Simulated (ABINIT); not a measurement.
# Atoms in Cu₂Se

Cu₂Se (space group Fm3̄m, No. 225), a = 5.734 Å. The picture shows the structure after relaxing cell and atoms with PBE with D3(BJ) dispersion in ABINIT.

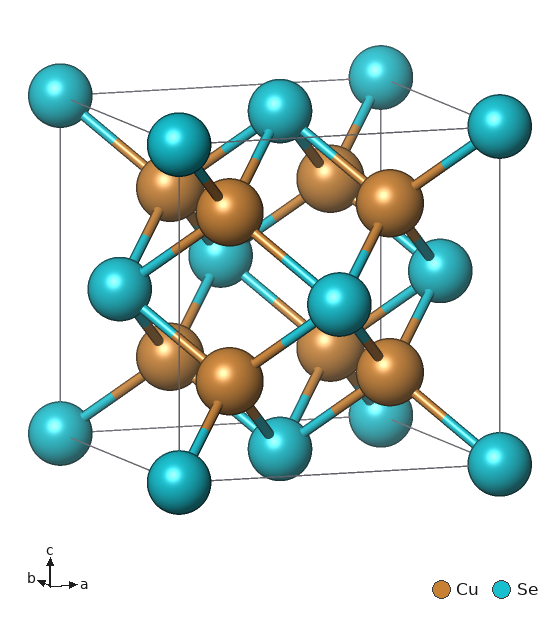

An atom on a face belongs half to this cell, one on an edge a quarter and one at a corner an eighth, since the neighbouring cells share it. That gives:

| element | place | drawn | share of each | atoms |
| --- | --- | --- | --- | --- |
| Cu | inside | 8 | 1 | 8 |
| Se | at a corner | 8 | 1/8 | 1 |
| Se | on a face | 6 | 1/2 | 3 |

So the cell holds 8 Cu and 4 Se, which is four formula units of Cu₂Se.

Its volume is 188.49 Å³ and the atoms in it weigh 824.25 u, so the density is 824.25 × 1.6605 / 188.49 = 7.26 g/cm³.

The structure is taken as given: this run doesn't tell whether it is the form that the compound takes at room conditions.

Run time: 50 s on 8 MPI ranks of Arm Neoverse V1, shared host (ABINIT, relax cell and atoms, PBE+D3(BJ), Cu2Se, 3 atoms, k-mesh 8×8×8, cutoff 544.2 eV).
